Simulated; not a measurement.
**TiCo2: a trial structure relaxed**

Where does TiCo2 go from the start given, structure reported for this formula (Fd-3m, No. 227)?

Computed with an electronic-structure code (DFT PBE, scalar-relativistic, plane waves, PAW, unless a step's input says otherwise).

### Step 1. The starting structure

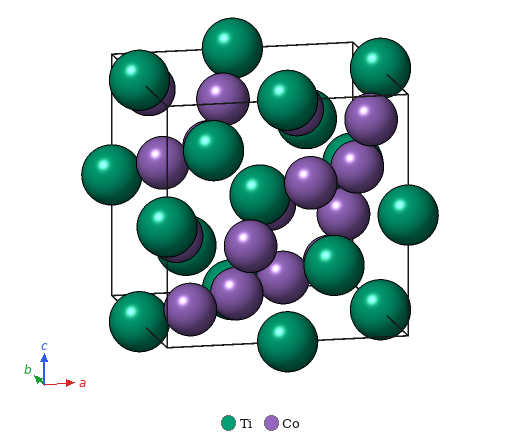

Start, viewed slightly off an axis; titanium teal, cobalt purple. The cell drawn here is the conventional one.

Coordinates:

```cif
data_structure
_symmetry_space_group_name_H-M 'P 1'
_symmetry_Int_Tables_number 1
_cell_length_a 4.7404
_cell_length_b 4.7404
_cell_length_c 4.7404
_cell_angle_alpha 60.000
_cell_angle_beta 60.000
_cell_angle_gamma 60.000
_cell_volume 75.33
loop_
_atom_site_label
_atom_site_type_symbol
_atom_site_fract_x
_atom_site_fract_y
_atom_site_fract_z
_atom_site_occupancy
Ti1 Ti 0.50000 0.50000 0.50000 1
Ti2 Ti 0.75000 0.75000 0.75000 1
Co1 Co 0.12500 0.12500 0.12500 1
Co2 Co 0.62500 0.12500 0.12500 1
Co3 Co 0.12500 0.12500 0.62500 1
Co4 Co 0.12500 0.62500 0.12500 1
```

### Step 2. A first look at the start

input.yaml

```yaml
crystal:
  lattice:
    - [0.0, 3.352, 3.352]
    - [3.352, 0.0, 3.352]
    - [3.352, 3.352, 0.0]
  atoms:
    - { symbol: Ti, position: [0.5, 0.5, 0.5] }
    - { symbol: Ti, position: [0.75, 0.75, 0.75] }
    - { symbol: Co, position: [0.125, 0.125, 0.125], spin: 3.0 }
    - { symbol: Co, position: [0.625, 0.125, 0.125], spin: 3.0 }
    - { symbol: Co, position: [0.125, 0.125, 0.625], spin: 3.0 }
    - { symbol: Co, position: [0.125, 0.625, 0.125], spin: 3.0 }
basis:
  ecutwfc: 420
kpoints:
  mp_grid: { grid: [6, 6, 6] }
hamiltonian:
  xc: pbe
scf:
  occupations: { method: gaussian, width: 0.1 }
  lower_state_search: "off"
output:
  forces: true
  stress: true
  eigenvalues: true
  populations: true
magnetization:
  spin_polarized: true
```

Launch:

```sh
$ dft run input.yaml --threads 1 --pin off --max-ram 2560MiB --backend cpu --events-out ev --progress --plain --runs-dir out
```

Log:

```text
Warning: RAYON_NUM_THREADS=1 ignored (pool sized by the plan → 1); use --threads N
Engine: dft, aarch64-unknown-linux-gnu
Pseudopotentials: kind: paw
Pseudopotential: Ti, paw, valence charge 12, recommended cutoff 420 eV (normal), Ti.paw
Pseudopotential: Co, paw, valence charge 17, recommended cutoff 420 eV (normal), Co.paw
Functional definition: PBE
  parameter kappa = 0.804
  parameter beta = 0.06672455060314922
  exchange = pbe_x(kappa = kappa, mu = beta*pi^2/3)
  correlation = pbe_c(beta = beta)
Crystal: 6 atoms, lattice volume = 75.326 Å³
Basis set: ecut = 420 eV, 1459 PW (Γ), exchange–correlation on 64×64×64 points (8 copies of the dense FFT grid, shifted against one another)
Bands: 63, of which v1, the nominal top of the filled ones, is band 46 counted from 1 (45 counted from 0)
Symmetry: 48 space group operations
Space group: Fd-3m (ITA 227), of the structure as read, at distance tolerance 4.2e-5 Å
Magnetic group: BNS 227.128 (UNI 1630), of the structure as read, at distance tolerance 4.2e-5 Å
k-points: 16 of 216
Non-local potential: Ti, projectors of the file, l = 0: 3, l = 1: 2, l = 2: 3, l = 3: 1
Non-local potential: Co, projectors of the file, l = 0: 3, l = 1: 2, l = 2: 3, l = 3: 1
PAW form: soft (Blöchl's): semilocal exchange-correlation on the pseudo side does not see the compensation charge
PAW one-centre angular grid: Ti, 590 points (default); XC on 64 Gauss nodes
PAW one-centre angular grid: Co, 590 points (default); XC on 64 Gauss nodes
Initial density: superposition of atomic densities (chi_scale 0.1, normalization cell)
Starting moments: Σ|m| = 12 μB on 4 of 6 sites
Initial wavefunctions: pseudopotential atomic-orbital guess
Functional: x = pbe(κ = 0.804, μ = 0.2195149727645171), c = pbe(β = 0.06672455060314922)
SCF iter   1: F=—  HF=-25506.241863 eV  |F-HF|=—  |Δ(HF+E_count)|=         —  Δρ=1.85e-1 (↑1.33e-1 ↓1.85e-1)  dr2=2.07e1  dr2_m=1.56e1  M=4.524 μB ∫|m|=6.296 μB  β_m=0.30  ethr=3.10e-3  ⟨swp⟩=5.2  Hψ=5963  notcnv=0  defer=18
preconditioner: auto → Kerker (q_TF=auto, 2.821 Å⁻¹)  [metal: Δε(μ)=0.023 eV  Ē_g=13.079 eV  σ=0.100 eV  W_gap=0.13  n_scr=26 (ndim 8)  ℏωp=32.0 eV  f_vac=0.000  D(μ)=6.53/eV (n_scr^D=64)]
spin=Collinear: Kerker preconditioning applied to the charge; magnetization (m = ρ↑ − ρ↓) channel mixes plain (no charge-response kernel on spin).
SCF iter   2: F=—  HF=-25504.767386 eV  |F-HF|=—  |Δ(HF+E_count)|=    1.47e0  Δρ=1.53e-1 (↑1.53e-1 ↓5.19e-2)  dr2=5.77e0  dr2_m=6.65e0  M=6.411 μB ∫|m|=8.392 μB  β_m=0.30  ethr=3.10e-3  ⟨swp⟩=2.8  Hψ=3490  notcnv=0  defer=222
SCF iter   3: F=—  HF=-25504.292623 eV  |F-HF|=—  |Δ(HF+E_count)|=   4.75e-1  Δρ=1.32e-1 (↑1.19e-1 ↓1.32e-1)  dr2=3.17e0  dr2_m=1.06e1  M=5.212 μB ∫|m|=7.762 μB  β_m=0.30  ethr=3.10e-3  ⟨swp⟩=2.3  Hψ=2917  notcnv=0  defer=213
SCF iter   4: F=—  HF=-25504.641855 eV  |F-HF|=—  |Δ(HF+E_count)|=   3.49e-1  Δρ=8.46e-2 (↑8.46e-2 ↓8.15e-2)  dr2=2.13e-1  dr2_m=4.70e0  M=5.258 μB ∫|m|=8.035 μB  β_m=0.30  ethr=3.10e-3  ⟨swp⟩=2.2  Hψ=2640  notcnv=0  defer=191
Mixer restart at iter 4: flushing history
spin-set hold released at iteration 4 (the charge has settled, or the pull on large starting moments outlasts its swing): the magnetisation degrees of freedom join the quasi-Newton model from the next iteration; the mixer history was flushed
SCF iter   5: F=—  HF=-25505.017006 eV  |F-HF|=—  |Δ(HF+E_count)|=   3.75e-1  Δρ=9.03e-2 (↑6.68e-2 ↓9.03e-2)  dr2=6.86e-1  dr2_m=4.22e0  M=4.425 μB ∫|m|=7.481 μB  β_m=0.65  ethr=2.31e-4  ⟨swp⟩=2.1  Hψ=2566  notcnv=0  defer=189
SCF iter   6: F=—  HF=-25505.672139 eV  |F-HF|=—  |Δ(HF+E_count)|=   6.55e-1  Δρ=6.53e-2 (↑6.53e-2 ↓2.07e-2)  dr2=3.22e0  dr2_m=7.52e-1  M=4.312 μB ∫|m|=7.544 μB  β_m=0.59  ethr=2.31e-4  ⟨swp⟩=2.7  Hψ=3712  notcnv=0  defer=189
SCF iter   7: F=—  HF=-25505.856191 eV  |F-HF|=—  |Δ(HF+E_count)|=   1.84e-1  Δρ=4.45e-2 (↑7.17e-3 ↓4.45e-2)  dr2=1.58e0  dr2_m=2.55e-1  M=2.666 μB ∫|m|=5.917 μB  β_m=0.58  ethr=2.31e-4  ⟨swp⟩=2.5  Hψ=4218  notcnv=0  defer=193
SCF iter   8: F=—  HF=-25505.765060 eV  |F-HF|=—  |Δ(HF+E_count)|=   9.11e-2  Δρ=1.24e-2 (↑7.42e-3 ↓1.24e-2)  dr2=1.98e-2  dr2_m=6.56e-2  M=2.603 μB ∫|m|=5.707 μB  β_m=0.79  ethr=2.31e-4  ⟨swp⟩=2.0  Hψ=2826  notcnv=0  defer=192
SCF iter   9: F=—  HF=-25505.788478 eV  |F-HF|=—  |Δ(HF+E_count)|=   2.34e-2  Δρ=6.48e-3 (↑6.48e-3 ↓2.00e-3)  dr2=2.05e-2  dr2_m=1.12e-2  M=2.442 μB ∫|m|=5.181 μB  β_m=0.90  ethr=2.16e-5  ⟨swp⟩=2.0  Hψ=2715  notcnv=0  defer=199
SCF iter  10: F=—  HF=-25505.799171 eV  |F-HF|=—  |Δ(HF+E_count)|=   1.07e-2  Δρ=4.32e-3 (↑1.32e-3 ↓4.32e-3)  dr2=7.58e-3  dr2_m=4.73e-3  M=2.351 μB ∫|m|=4.697 μB  β_m=0.95  ethr=2.16e-5  ⟨swp⟩=2.0  Hψ=2394  notcnv=0  defer=199
SCF iter  11: F=—  HF=-25505.802784 eV  |F-HF|=—  |Δ(HF+E_count)|=   3.61e-3  Δρ=4.06e-3 (↑9.30e-4 ↓4.06e-3)  dr2=1.66e-2  dr2_m=1.81e-3  M=2.335 μB ∫|m|=4.430 μB  β_m=0.97  ethr=8.24e-6  ⟨swp⟩=1.9  Hψ=2443  notcnv=0  defer=197
SCF iter  12: F=—  HF=-25505.802595 eV  |F-HF|=—  |Δ(HF+E_count)|=   1.89e-4  Δρ=7.31e-4 (↑7.31e-4 ↓4.70e-4)  dr2=1.72e-4  dr2_m=2.23e-4  M=2.353 μB ∫|m|=4.333 μB  β_m=0.95  ethr=8.24e-6  ⟨swp⟩=1.6  Hψ=2228  notcnv=0  defer=192
SCF iter  13: F=—  HF=-25505.802762 eV  |F-HF|=—  |Δ(HF+E_count)|=   1.67e-4  Δρ=7.62e-4 (↑7.62e-4 ↓5.53e-4)  dr2=1.32e-3  dr2_m=1.23e-5  M=2.343 μB ∫|m|=4.288 μB  β_m=0.95  ethr=1.87e-7  ⟨swp⟩=2.4  Hψ=2952  notcnv=0  defer=192
SCF iter  14: F=—  HF=-25505.802750 eV  |F-HF|=—  |Δ(HF+E_count)|=   1.17e-5  Δρ=1.15e-4 (↑1.15e-4 ↓6.27e-5)  dr2=2.52e-6  dr2_m=4.91e-6  M=2.328 μB ∫|m|=4.240 μB  β_m=0.97  ethr=1.87e-7  ⟨swp⟩=2.0  Hψ=2342  notcnv=0  defer=192
SCF iter  15: F=—  HF=-25505.802766 eV  |F-HF|=—  |Δ(HF+E_count)|=   1.60e-5  Δρ=7.55e-5 (↑4.04e-5 ↓7.55e-5)  dr2=9.03e-6  dr2_m=2.66e-7  M=2.324 μB ∫|m|=4.224 μB  β_m=0.94  ethr=2.73e-9  ⟨swp⟩=2.1  Hψ=3161  notcnv=0  defer=224
SCF iter  16: F=—  HF=-25505.802766 eV  |F-HF|=—  |Δ(HF+E_count)|=   3.40e-7  Δρ=1.12e-5 (↑6.02e-6 ↓1.12e-5)  dr2=2.26e-7  dr2_m=9.91e-9  M=2.324 μB ∫|m|=4.225 μB  β_m=0.97  ethr=2.73e-9  ⟨swp⟩=2.0  Hψ=2132  notcnv=0  defer=224
iter 17 met the thresholds in force, and the SCF goes on: an eigenvalue changes by 0.60 meV, over its tolerance of 0.50 meV (output.eigenvalues, Limitations)
SCF iter  17: F=-25505.802766 eV  HF=-25505.802766 eV  |F-HF|=4.71e-8  |Δ(HF+E_count)|=   3.32e-9  Δρ=6.05e-6 (↑2.60e-6 ↓6.05e-6)  dr2=5.11e-8  dr2_m=2.69e-9  M=2.324 μB ∫|m|=4.225 μB  β_m=0.99  ethr=1.09e-10  ⟨swp⟩=9.2  Hψ=7280  notcnv=0
SCF iter  18: F=-25505.802766 eV  HF=-25505.802766 eV  |F-HF|=2.15e-9  |Δ(HF+E_count)|=   1.03e-9  Δρ=1.59e-6 (↑6.22e-7 ↓1.59e-6)  dr2=2.43e-9  dr2_m=2.33e-10  M=2.324 μB ∫|m|=4.225 μB  ethr=5.56e-11  ⟨swp⟩=1.2  Hψ=3978  notcnv=0
SCF 1 converged in 18 iterations: F = -25505.802766 eV  dr2 = 2.43e-9
SCF converged after 18 iterations
an eigenvalue changed by more than its tolerance at an iteration that met the thresholds in force, so the SCF went on 1 time: the last check found none over its tolerance
Magnetization: 2.3240 μB (47.1620 up, 44.8380 down)
Absolute magnetization: 4.2248 μB (∫|ρ↑−ρ↓|, with the PAW one-centre terms)
Spin contamination: 0.3176 ħ² per cell (⟨S²⟩ above its minimum at these occupations)
Per-site moments (μB) at R_I (Å): [(-0.32892025934949864, 1.1464742744061027), (-0.3289202593494987, 1.1464742744061027), (0.8143181245141657, 0.9777165463466391), (0.8143181245141654, 0.9777165463466391), (0.8143181245141649, 0.9777165463466391), (0.8143181245141651, 0.9777165463466391)]
Free energy (F): -25505.802766 eV
Harris-Foulkes:  -25505.802766 eV  (|F-HF|=2.15e-9)
Internal energy: -25505.763154 eV  (E = F + TS)
E sigma→0 (E₀):  -25505.782960 eV
Entropy (-TS):   -0.039612 eV (-6.602 meV/atom)
Fermi energy:    17.039025 eV
--- Per-component energies (eV) ---
  E_band       = -1324.794080
  E_kinetic    = 2367.202031
  E_local      = -14360.340251  (includes V_loc(G=0)·N_el)
  E_nonlocal   = 1819.608159
  E_hartree    = 6103.510383
  E_xc         = -834.840266
  E_vxc        = -1069.839626  (∫ρ·V_xc dr)
  E_paw        = -8150.015675  (= ΣΔE_a)
  E_vpaw       = -2288.452482  (= ΣTr[D̂ρ^β])
  E_aug_tail   = 0.000544  (compensation charges beyond the density's cutoff)
  E_ewald      = -12450.888079
  E_smearing   = -0.039612  (= −TS)
  E_closure    = 0.000000  (closes the sum)
  Σ components = -25505.802766   (vs F -25505.802766, Δ=0.00e0)
--- Forces (eV/Å), atoms counted from 1 ---
  atom   1  Ti    -0.00000000     0.00000000     0.00000000
  atom   2  Ti     0.00000000    -0.00000000     0.00000000
  atom   3  Co     0.00000000    -0.00000000     0.00000000
  atom   4  Co     0.00000000    -0.00000000    -0.00000000
  atom   5  Co     0.00000000    -0.00000000     0.00000000
  atom   6  Co     0.00000000    -0.00000000    -0.00000000
  max |Σ_I F_I| component: 6.36e-18 eV/Å
--- Stress (GPa, compression-positive) ---
       -3.430491      -0.000000      -0.000000
       -0.000000      -3.430491      -0.000000
       -0.000000       0.000000      -3.430491
  P = ⅓ Tr σ = -3.4305 GPa (-34.305 kbar)
--- Band table (eV; the first three rows and the last of 32) ---
  k-point 0 ↑: bands = ["-78.5157", "-78.4485", "-78.4485", "-78.4485", "-42.1077", "-41.8462", "-41.8462", "-41.8462", "-41.7521", "-41.7521", "-41.6105", "-41.6105", "-41.6105", "-41.6001", "-41.6001", "-41.6001", "-39.9509", "-39.8691", "-16.2484", "-16.2484", "-16.2484", "-16.0657", "-16.0657", "-16.0657", "8.9325", "12.0954", "12.8736", "12.8736", "12.8736", "13.6481", "13.6481", "13.6481", "13.9470", "13.9470", "15.8522", "15.8522", "15.8522", "15.8721", "15.8721", "15.9111", "15.9111", "15.9501", "15.9501", "15.9501", "16.4010", "16.4010", "16.4010", "17.3318", "17.3318", "17.3318", "17.9536", "17.9536", "17.9536", "18.2529", "19.6023", "19.6023", "22.5554", "22.5554", "22.5554", "24.8821", "24.8821", "24.8821", "25.1037"]
  k-point 1 ↑: bands = ["-78.5124", "-78.4519", "-78.4485", "-78.4485", "-42.0890", "-41.8435", "-41.8382", "-41.8382", "-41.7475", "-41.7475", "-41.6332", "-41.6179", "-41.6179", "-41.6054", "-41.6054", "-41.6001", "-39.9462", "-39.8732", "-16.2534", "-16.2534", "-16.2469", "-16.0687", "-16.0606", "-16.0606", "9.2396", "12.2124", "12.9110", "12.9442", "12.9442", "13.5085", "13.7315", "13.7315", "14.0097", "14.0097", "15.4601", "15.4601", "15.4740", "15.5285", "15.5285", "15.9196", "15.9196", "15.9382", "16.1887", "16.2057", "16.2057", "16.6431", "16.6431", "17.0573", "17.3318", "17.4646", "17.4646", "17.9045", "17.9045", "19.1448", "19.5435", "19.5435", "21.2978", "22.3298", "22.3298", "24.7110", "24.7110", "25.2700", "25.5736"]
  k-point 2 ↑: bands = ["-78.5044", "-78.4600", "-78.4485", "-78.4485", "-42.0470", "-41.8320", "-41.8224", "-41.8224", "-41.7297", "-41.7297", "-41.6895", "-41.6504", "-41.6504", "-41.6069", "-41.6069", "-41.6001", "-39.9350", "-39.8830", "-16.2625", "-16.2625", "-16.2463", "-16.0722", "-16.0513", "-16.0513", "10.0856", "12.3138", "13.0875", "13.1073", "13.1073", "13.1305", "13.9430", "13.9430", "14.2175", "14.2175", "14.7341", "14.9398", "14.9398", "15.0790", "15.0790", "15.1142", "15.9146", "15.9385", "15.9385", "16.1385", "16.1385", "17.1648", "17.2434", "17.2434", "17.3317", "17.3857", "17.3857", "17.9910", "17.9910", "19.3180", "19.5123", "19.5123", "20.2362", "21.5917", "21.5917", "24.1986", "24.1986", "25.6035", "26.6015"]
  k-point 15 ↓: bands = ["-77.5073", "-77.5073", "-77.4729", "-77.4729", "-40.9511", "-40.9511", "-40.8249", "-40.8249", "-40.7741", "-40.7741", "-40.7633", "-40.7633", "-40.7107", "-40.7107", "-40.6650", "-40.6650", "-40.1983", "-40.1983", "-16.5864", "-16.5864", "-16.4554", "-16.4554", "-16.3231", "-16.3231", "12.0705", "12.0705", "13.2101", "13.2101", "14.2300", "14.2300", "14.3644", "14.3644", "14.5991", "14.5991", "14.9549", "14.9549", "15.2798", "15.2798", "15.4487", "15.4487", "15.7792", "15.7792", "16.4860", "16.4860", "17.1468", "17.1468", "17.4490", "17.4490", "17.8950", "17.8950", "18.3816", "18.3816", "19.0596", "19.0596", "19.1368", "19.1368", "19.3313", "19.3313", "22.6112", "22.6112", "26.3165", "26.3165", "29.0155"]
--- Löwdin populations: 6 sites ---
  site symbol       q [e]    m [muB]
     0     Ti     11.7770    -0.4067
     1     Ti     11.7770    -0.4067
     2     Co     16.8310     0.8141
     3     Co     16.8310     0.8141
     4     Co     16.8310     0.8141
     5     Co     16.8310     0.8141
  spilling = 0.012195 (of n_electrons = 92.000000)
```

It took 42 s on 1 thread of Arm Neoverse N1, shared host; peak memory 0.43 GiB.

By site:

```tsv
atom	moment in the atom's sphere (μB)	Löwdin electrons
Ti1	-0.33	11.78
Ti2	-0.33	11.78
Co3	0.81	16.83
Co4	0.81	16.83
Co5	0.81	16.83
Co6	0.81	16.83
```

The Löwdin counts miss 1.12 of the 92 electrons, which the atomic orbitals do not span, so they are no charges.

The probe gives pressure -3.4 GPa, largest force 0.00 eV/Å, gap on this mesh none (metal). The gap decides the next run's mesh: 10×10×10 points.

(Part 1 of 3 ends here.)
